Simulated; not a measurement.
# Pulling apart: apex to apex contact, between Pt (111) faces with pyramids, part 7 of 7

When does the contact break, and what does it conduct before?

The experiment to be reproduced. Histograms of clean platinum break junctions at 4.2 K peak at 1.4 to 1.8 G0 for contacts of one atom (Smit et al., Nature (2002), arXiv:cond-mat/0208407).

DFT PBE, plane waves, PAW; relaxation of a junction, electrodes held but for their tips (the session's first sound run).

So far, conductance of the junction (G₀): step 3 (the open system, displacement 0 Å) 1.52; step 9 (displacement 0.9 Å) 0.719; step 11 (displacement 1.2 Å) 0.350; step 13 (displacement 1.5 Å) 0.191; step 15 (displacement 1.9 Å) 0.0794.

### Step 16. Relaxing the junction, displacement 2.4 Å

This step: DFT PBE, plane waves, PAW; relaxation of a junction, electrodes held but for their tips.

The electrodes are moved to a displacement of 2.4 Å, starting from the last relaxed geometry, with the added length put in thirds behind each tip atom and into one gap between the tips; the free atoms then relax.

The cell differs from the one that the last finished run ended in (c 24.734 → 25.234 Å).

Contents of input.yaml:

```yaml
crystal:
  lattice:
    - [8.4216417639, 0.0, 0.0]
    - [4.210820882, 7.2933557091, 0.0]
    - [0.0, 0.0, 25.2343263677]
  atoms:
    - { symbol: Pt, position: [0.722222222, 0.722222222, 0.0] }
    - { symbol: Pt, position: [0.722222222, 0.055555556, 0.0] }
    - { symbol: Pt, position: [0.722222222, 0.388888889, 0.0] }
    - { symbol: Pt, position: [0.055555556, 0.722222222, 0.0] }
    - { symbol: Pt, position: [0.055555556, 0.055555556, 0.0] }
    - { symbol: Pt, position: [0.055555556, 0.388888889, 0.0] }
    - { symbol: Pt, position: [0.388888889, 0.722222222, 0.0] }
    - { symbol: Pt, position: [0.388888889, 0.055555556, 0.0] }
    - { symbol: Pt, position: [0.388888889, 0.388888889, 0.0] }
    - { symbol: Pt, position: [0.833333333, 0.833333333, 0.09083185] }
    - { symbol: Pt, position: [0.833333333, 0.166666667, 0.09083185] }
    - { symbol: Pt, position: [0.833333333, 0.5, 0.09083185] }
    - { symbol: Pt, position: [0.166666667, 0.833333333, 0.09083185] }
    - { symbol: Pt, position: [0.166666667, 0.166666667, 0.09083185] }
    - { symbol: Pt, position: [0.166666667, 0.5, 0.09083185] }
    - { symbol: Pt, position: [0.5, 0.833333333, 0.09083185] }
    - { symbol: Pt, position: [0.5, 0.166666667, 0.09083185] }
    - { symbol: Pt, position: [0.5, 0.5, 0.09083185] }
    - { symbol: Pt, position: [0.944444444, 0.944444444, 0.181663702] }
    - { symbol: Pt, position: [0.944444444, 0.277777778, 0.181663702] }
    - { symbol: Pt, position: [0.944444444, 0.611111111, 0.181663702] }
    - { symbol: Pt, position: [0.277777778, 0.944444444, 0.181663702] }
    - { symbol: Pt, position: [0.277777778, 0.277777778, 0.181663702] }
    - { symbol: Pt, position: [0.277777778, 0.611111111, 0.181663702] }
    - { symbol: Pt, position: [0.611111111, 0.944444444, 0.181663702] }
    - { symbol: Pt, position: [0.611111111, 0.277777778, 0.181663702] }
    - { symbol: Pt, position: [0.611111111, 0.611111111, 0.181663702] }
    - { symbol: Pt, position: [0.388078937, 0.388078937, 0.265437952] }
    - { symbol: Pt, position: [0.723842126, 0.388078937, 0.265437952] }
    - { symbol: Pt, position: [0.388078937, 0.723842126, 0.265437952] }
    - { symbol: Pt, position: [0.5, 0.5, 0.35089481] }
    - { symbol: Pt, position: [0.5, 0.5, 0.558273339] }
    - { symbol: Pt, position: [0.611921063, 0.611921063, 0.643730197] }
    - { symbol: Pt, position: [0.276157874, 0.611921063, 0.643730197] }
    - { symbol: Pt, position: [0.611921063, 0.276157874, 0.643730197] }
    - { symbol: Pt, position: [0.388888889, 0.388888889, 0.727504447] }
    - { symbol: Pt, position: [0.388888889, 0.722222222, 0.727504447] }
    - { symbol: Pt, position: [0.388888889, 0.055555556, 0.727504447] }
    - { symbol: Pt, position: [0.722222222, 0.388888889, 0.727504447] }
    - { symbol: Pt, position: [0.722222222, 0.722222222, 0.727504447] }
    - { symbol: Pt, position: [0.722222222, 0.055555556, 0.727504447] }
    - { symbol: Pt, position: [0.055555556, 0.388888889, 0.727504447] }
    - { symbol: Pt, position: [0.055555556, 0.722222222, 0.727504447] }
    - { symbol: Pt, position: [0.055555556, 0.055555556, 0.727504447] }
    - { symbol: Pt, position: [0.5, 0.5, 0.818336299] }
    - { symbol: Pt, position: [0.5, 0.833333333, 0.818336299] }
    - { symbol: Pt, position: [0.5, 0.166666667, 0.818336299] }
    - { symbol: Pt, position: [0.833333333, 0.5, 0.818336299] }
    - { symbol: Pt, position: [0.833333333, 0.833333333, 0.818336299] }
    - { symbol: Pt, position: [0.833333333, 0.166666667, 0.818336299] }
    - { symbol: Pt, position: [0.166666667, 0.5, 0.818336299] }
    - { symbol: Pt, position: [0.166666667, 0.833333333, 0.818336299] }
    - { symbol: Pt, position: [0.166666667, 0.166666667, 0.818336299] }
    - { symbol: Pt, position: [0.611111111, 0.611111111, 0.909168149] }
    - { symbol: Pt, position: [0.611111111, 0.944444444, 0.909168149] }
    - { symbol: Pt, position: [0.611111111, 0.277777778, 0.909168149] }
    - { symbol: Pt, position: [0.944444444, 0.611111111, 0.909168149] }
    - { symbol: Pt, position: [0.944444444, 0.944444444, 0.909168149] }
    - { symbol: Pt, position: [0.944444444, 0.277777778, 0.909168149] }
    - { symbol: Pt, position: [0.277777778, 0.611111111, 0.909168149] }
    - { symbol: Pt, position: [0.277777778, 0.944444444, 0.909168149] }
    - { symbol: Pt, position: [0.277777778, 0.277777778, 0.909168149] }
kpoints:
  mp_grid: { grid: [2, 2, 1] }
scf:
  occupations: { method: fermi_dirac, width: 0.1 }
hamiltonian:
  xc: pbe
relax:
  constraints:
    - { sites: [0, 1, 2, 3, 4, 5, 6, 7, 8, 9, 10, 11, 12, 13, 14, 15, 16, 17, 18, 19, 20, 21, 22, 23, 24, 25, 26, 35, 36, 37, 38, 39, 40, 41, 42, 43, 44, 45, 46, 47, 48, 49, 50, 51, 52, 53, 54, 55, 56, 57, 58, 59, 60, 61] }
  f_tol: 0.05
  max_steps: 45
```

Run with:

```bash
dft run input.yaml --threads 16 --pin off --max-ram 61440MiB --backend cuda --events-out ev --progress --plain --runs-dir out --max-vram 78GiB
```

Numbers of over 12 decimals in the logs are rounded to 6 here.

What it wrote:

```text
[...]
Crystal: 62 atoms, lattice volume = 1549.944 Å³
Basis set: ecut = 420 eV, 30295 PW (Γ), exchange–correlation on 120×120×360 points (8 copies of the dense FFT grid, shifted against one another)
Bands: 670, of which v1, the nominal top of the filled ones, is band 558 counted from 1 (557 counted from 0)
Symmetry: 12 space group operations
[...]
k-points: 2 of 4
[...]
- { symbol: Pt, position: [0.722222, 0.388888889, 0.0] }
    - { symbol: Pt, position: [0.055556, 0.722222222, 0.0] }
    - { symbol: Pt, position: [0.055556, 0.055556, 0.0] }
    - { symbol: Pt, position: [0.055556, 0.388889, 0.0] }
    - { symbol: Pt, position: [0.388888889, 0.722222, 0.0] }
    - { symbol: Pt, position: [0.388889, 0.055556, 0.0] }
[...]
- { symbol: Pt, position: [0.944444, 0.277778, 0.909168] }
    - { symbol: Pt, position: [0.277778, 0.611111111, 0.909168] }
    - { symbol: Pt, position: [0.277778, 0.944444, 0.909168] }
    - { symbol: Pt, position: [0.277778, 0.277778, 0.909168] }
[key lines of the parts left out:]
SCF converged after 4 iterations
```

The job ended after 4 s (1 × NVIDIA GB200 with 16 threads of Arm Neoverse V2, shared host; peak memory 1.6 GiB; 9.8 s of CPU time).

The largest force component on a free atom ends at 0.034 eV/Å, under the limit of 0.05. The apex atoms end 5.58 Å apart.

### Step 17. The series together

Times are for 1 × NVIDIA GB200 with 16 threads of Arm Neoverse V2, shared host. The series side by side:

```csv
no.,displacement (Å),energy at zero smearing less the lowest (eV),time,memory (GiB)
1,0,0,4 s,1.5
2,0.3,0.6155,2.8 s,1.4
3,0.6,1.038,4.6 s,1.5
4,0.9,1.202,3.5 s,1.5
5,1.2,1.276,3.6 s,1.5
6,1.5,1.317,5.2 s,1.6
7,1.9,1.339,3.4 s,1.6
8,2.4,1.349,4 s,1.6
```

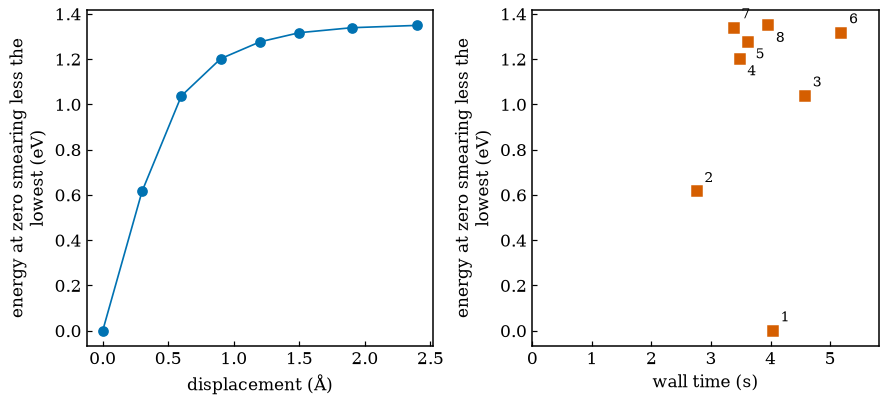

The series as plots; the last panel sets the first result against cost, with the runs numbered as in the table.

### Step 18. Transmission, box 25.2 Å, displacement 2.4 Å

This step: DFT PBE, plane waves, PAW; transmission of a junction between electrodes.

The transmission is computed for this geometry in the same way.

Contents of input.yaml:

```yaml
crystal:
  lattice:
    - [8.4216417639, 0.0, 0.0]
    - [4.210820882, 7.2933557091, 0.0]
    - [0.0, 0.0, 25.2343263677]
  atoms:
    - { symbol: Pt, position: [0.722222222, 0.722222222, 0.0] }
    - { symbol: Pt, position: [0.722222222, 0.055555556, 0.0] }
    - { symbol: Pt, position: [0.722222222, 0.388888889, 0.0] }
    - { symbol: Pt, position: [0.055555556, 0.722222222, 0.0] }
    - { symbol: Pt, position: [0.0555555557, 0.0555555557, 0.0] }
    - { symbol: Pt, position: [0.0555555557, 0.3888888887, 0.0] }
    - { symbol: Pt, position: [0.388888889, 0.722222222, 0.0] }
    - { symbol: Pt, position: [0.3888888887, 0.0555555557, 0.0] }
    - { symbol: Pt, position: [0.388888889, 0.388888889, 0.0] }
    - { symbol: Pt, position: [0.8333333333, 0.8333333333, 0.09083185] }
    - { symbol: Pt, position: [0.833333333, 0.166666667, 0.09083185] }
    - { symbol: Pt, position: [0.833333333, 0.5, 0.09083185] }
    - { symbol: Pt, position: [0.166666667, 0.833333333, 0.09083185] }
    - { symbol: Pt, position: [0.1666666667, 0.1666666667, 0.09083185] }
    - { symbol: Pt, position: [0.166666667, 0.5, 0.09083185] }
    - { symbol: Pt, position: [0.5, 0.833333333, 0.09083185] }
    - { symbol: Pt, position: [0.5, 0.166666667, 0.09083185] }
    - { symbol: Pt, position: [0.5, 0.5, 0.09083185] }
    - { symbol: Pt, position: [0.9444444443, 0.9444444443, 0.181663702] }
    - { symbol: Pt, position: [0.944444444, 0.277777778, 0.181663702] }
    - { symbol: Pt, position: [0.9444444443, 0.6111111113, 0.181663702] }
    - { symbol: Pt, position: [0.277777778, 0.944444444, 0.181663702] }
    - { symbol: Pt, position: [0.277777778, 0.277777778, 0.181663702] }
    - { symbol: Pt, position: [0.277777778, 0.611111111, 0.181663702] }
    - { symbol: Pt, position: [0.6111111113, 0.9444444443, 0.181663702] }
    - { symbol: Pt, position: [0.611111111, 0.277777778, 0.181663702] }
    - { symbol: Pt, position: [0.611111111, 0.611111111, 0.181663702] }
    - { symbol: Pt, position: [0.3880712859, 0.3880712859, 0.2652671439] }
    - { symbol: Pt, position: [0.7238574282, 0.3880712859, 0.2652671439] }
    - { symbol: Pt, position: [0.3880712859, 0.7238574282, 0.2652671439] }
    - { symbol: Pt, position: [0.5, 0.5, 0.3440731629] }
    - { symbol: Pt, position: [0.5, 0.5, 0.5650949861] }
    - { symbol: Pt, position: [0.6119287141, 0.6119287141, 0.6439010051] }
    - { symbol: Pt, position: [0.2761425718, 0.6119287141, 0.6439010051] }
    - { symbol: Pt, position: [0.6119287141, 0.2761425718, 0.6439010051] }
    - { symbol: Pt, position: [0.388888889, 0.388888889, 0.727504447] }
    - { symbol: Pt, position: [0.388888889, 0.722222222, 0.727504447] }
    - { symbol: Pt, position: [0.3888888887, 0.0555555557, 0.727504447] }
    - { symbol: Pt, position: [0.722222222, 0.388888889, 0.727504447] }
    - { symbol: Pt, position: [0.722222222, 0.722222222, 0.727504447] }
    - { symbol: Pt, position: [0.722222222, 0.055555556, 0.727504447] }
    - { symbol: Pt, position: [0.0555555557, 0.3888888887, 0.727504447] }
    - { symbol: Pt, position: [0.055555556, 0.722222222, 0.727504447] }
    - { symbol: Pt, position: [0.0555555557, 0.0555555557, 0.727504447] }
    - { symbol: Pt, position: [0.5, 0.5, 0.818336299] }
    - { symbol: Pt, position: [0.5, 0.833333333, 0.818336299] }
    - { symbol: Pt, position: [0.5, 0.166666667, 0.818336299] }
    - { symbol: Pt, position: [0.833333333, 0.5, 0.818336299] }
    - { symbol: Pt, position: [0.8333333333, 0.8333333333, 0.818336299] }
    - { symbol: Pt, position: [0.833333333, 0.166666667, 0.818336299] }
    - { symbol: Pt, position: [0.166666667, 0.5, 0.818336299] }
    - { symbol: Pt, position: [0.166666667, 0.833333333, 0.818336299] }
    - { symbol: Pt, position: [0.1666666667, 0.1666666667, 0.818336299] }
    - { symbol: Pt, position: [0.611111111, 0.611111111, 0.909168149] }
    - { symbol: Pt, position: [0.6111111113, 0.9444444443, 0.909168149] }
    - { symbol: Pt, position: [0.611111111, 0.277777778, 0.909168149] }
    - { symbol: Pt, position: [0.9444444443, 0.6111111113, 0.909168149] }
    - { symbol: Pt, position: [0.9444444443, 0.9444444443, 0.909168149] }
    - { symbol: Pt, position: [0.944444444, 0.277777778, 0.909168149] }
    - { symbol: Pt, position: [0.277777778, 0.611111111, 0.909168149] }
    - { symbol: Pt, position: [0.277777778, 0.944444444, 0.909168149] }
    - { symbol: Pt, position: [0.277777778, 0.277777778, 0.909168149] }
kpoints:
  mp_grid: { grid: [4, 4, 1] }
scf:
  occupations: { method: fermi_dirac, width: 0.1 }
hamiltonian:
  xc: pbe
output:
  transmission:
    leads: [[53, 0]]
    e_range: [-0.42, 0.42]
    de: 0.035
    kmesh: [4, 4]
  write_potential: true
  write_density: true
  volumetric_format: npy
```

What it wrote:

```text
[...]
Crystal: 62 atoms, lattice volume = 1549.944 Å³
Basis set: ecut = 420 eV, 30295 PW (Γ)
Bands: 670, of which v1, the nominal top of the filled ones, is band 558 counted from 1 (557 counted from 0)
Symmetry: 12 space group operations
[...]
k-points: 4 of 16
[...]
basis      : 547 plane waves across, 44 finite elements along
  points     : 4, standing for a mesh of 4 x 4
  on the GPU : 3 of these points; the CPU solved the others: they were too small for the GPU, or it had no memory for them, could not solve them or had refused or failed an earlier call
[...]
filled         : 24.6 meV over the level at which it is neutral
    channels       : 1.606250e1 a spin
[...]
junction   : crystal 0 to crystal 0, -0.45 to 22.49 Å
    transmission   : 2.607415e-2 a spin
[...]
resistance     : 3.0638e-1 Ω µm² beyond half of each lead's own
[key lines of the parts left out:]
SCF converged after 13 iterations
```

The job ended after 5.9 min (1 × NVIDIA GB200 with 16 threads; peak memory 11 GiB; 58 min of CPU time).

The transmission, one spin by energy, zero at the Fermi level:

```csv
energy (eV),"transmission, one spin"
-0.420,0.00675
-0.350,0.00721
-0.280,0.00997
-0.245,0.013
-0.210,0.00962
-0.175,0.00868
-0.105,0.0129
-0.035,0.0227
0.000,0.0261
0.035,0.0307
0.105,0.0342
0.175,0.0352
0.210,0.0326
0.280,0.0336
0.350,0.0322
0.420,0.0332
```

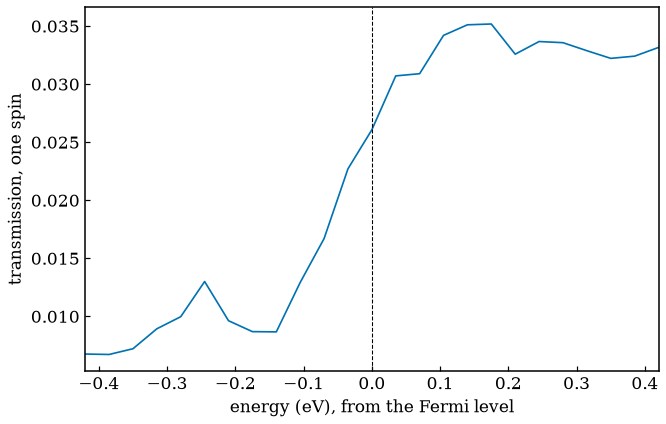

Transmission, one spin, plotted against energy.

The conductance is 0.0258 G₀. The conductance is 0.33 times that of the last run that gave one. The lead's Hamiltonian steps by 61.8 meV, which the program calls too much for a lead. The largest term of the program's error estimate is 538 %, from band edges of the leads and from resonances.

### Step 19. Side by side

Times are for 1 × NVIDIA GB200 with 16 threads of Arm Neoverse V2, shared host. Results by setting:

```
no.  displacement (Å)  conductance at 300 K (G₀)     time  memory (GiB)
  1                 0                      1.525     96 s           6.7
  2               0.3                      1.847     97 s           6.2
  3               0.6                      1.587     98 s           6.5
  4               0.9                     0.7186     92 s           6.3
  5               1.2                     0.3501  1.8 min           6.3
  6               1.5                     0.1908     97 s           6.7
  7               1.9                    0.07942     97 s           6.1
  8               2.4                    0.02583  5.9 min            11
```

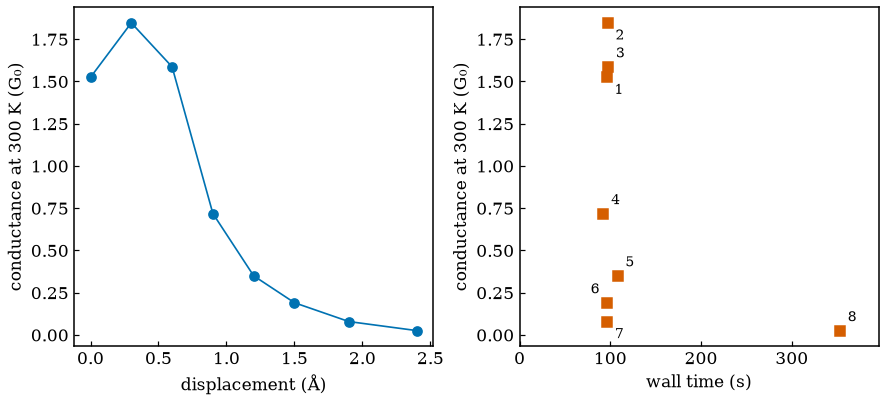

The series as plots; the last panel sets the first result against cost, with the runs numbered as in the table.

The runs together. Table of transmission by energy, zero at the Fermi level:

```
energy (eV)     0   0.3    0.9    1.2     1.9      2.4
     -0.385  2.21  1.66  0.267  0.125  0.0228  0.00672
     -0.315  2.68  2.23  0.370  0.173  0.0308  0.00893
     -0.210  2.37  2.54  0.413  0.190  0.0333  0.00962
     -0.175  2.41  2.65  0.405  0.177  0.0302  0.00868
     -0.105  1.99  2.22  0.652  0.272  0.0449   0.0129
      0.000  1.41  1.75  0.654  0.312  0.0771   0.0261
      0.035  1.40  1.72  0.871  0.430   0.094   0.0307
      0.105  2.03  2.40  0.770  0.443   0.104   0.0342
      0.140  2.43  2.21  0.750  0.442   0.106   0.0351
      0.210  2.00  1.53  0.690  0.404  0.0978   0.0326
      0.315  1.46  1.26  0.649  0.386  0.0967   0.0329
      0.385  1.35  1.20  0.617  0.368  0.0939   0.0324
```

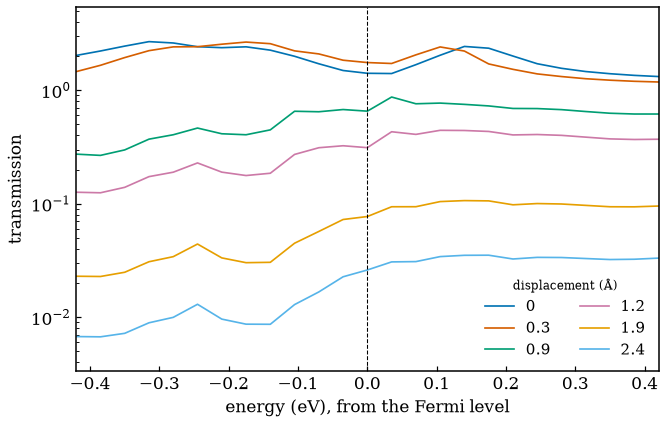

Transmission against energy.

### Step 20. Outcome

| Property | Result |
| --- | --- |
| conductance at 0 Å | 1.52 G₀ |
| conductance at 0.3 Å | 1.85 G₀ |
| conductance at 0.6 Å | 1.59 G₀ |
| conductance at 0.9 Å | 0.719 G₀ |
| conductance at 1.2 Å | 0.350 G₀ |
| conductance at 1.5 Å | 0.191 G₀ |
| conductance at 1.9 Å | 0.0794 G₀ |
| conductance at 2.4 Å | 0.0258 G₀ |
| largest mean force between two steps, from the relaxed energies | 3.29 nN |
| conductance of the contact, histogram peak, measured | 1.4 to 1.8 G₀ (Smit et al., Nature (2002), arXiv:cond-mat/0208407) |

In words: The computed conductance ahead of the peak force of 1.5 G₀ stands against 1.4 to 1.8 G₀ measured, within the range given. One ideal geometry is set against a histogram over many junctions. Along the trace the conductance goes from 1.52 G₀ to 0.0258 G₀, with a maximum of 1.85 G₀ on the way. The mean force, from the relaxations' energies at zero smearing, peaks at 3.29 nN between 0 and 0.3 Å and falls to 0.03 nN by the last step, so the contact gives way after its peak and the current then tunnels. Over the last step the conductance falls by a factor 3.1 while the apex atoms part by 0.51 Å, or 2.2 per Å; vacuum tunnelling through a barrier of 4 to 5 eV gives about 2 per Å. From the first step to the last, the distance that grows most is that between the two tip atoms, from 2.60 to 5.58 Å. The largest force falls in the first interval, so the trace may begin past the contact's plateau. Only 8 atoms are free, and every relaxation keeps 12 symmetry operations or more, which bars some slips and sideways moves. On the relaxations' thin mesh such forces are good to some tenths of a nN. Each step is relaxed from the one before without thermal motion; a real trace also samples thermal rearrangements. Transport is coherent and elastic here: the atoms are frozen, so scattering by vibrations plays no part. The free region is short: held atoms still bear up to 1.2 eV/Å after a relaxation. Spin-orbit coupling is left out, which matters for the bands of heavy atoms. In 8 runs the program finds the step of the lead's Hamiltonian too large, so longer leads may change the transmission. One term of the program's error estimate for a conductance, of a junction or of the perfect wire, reaches 538 % in this session. A junction with open d shells ran without spin, and none was tried there; atoms at the junction may want a moment.

[Logs are printed without paths, hosts, clocks, repeated set-up lines and the standing remarks that a program may print on its own settings, such as how far it seeks lower states.]

[Hosts, paths, dates, database ids (printed as entryN), source tags and the programs' standing remarks are cut or masked in the printed files.]
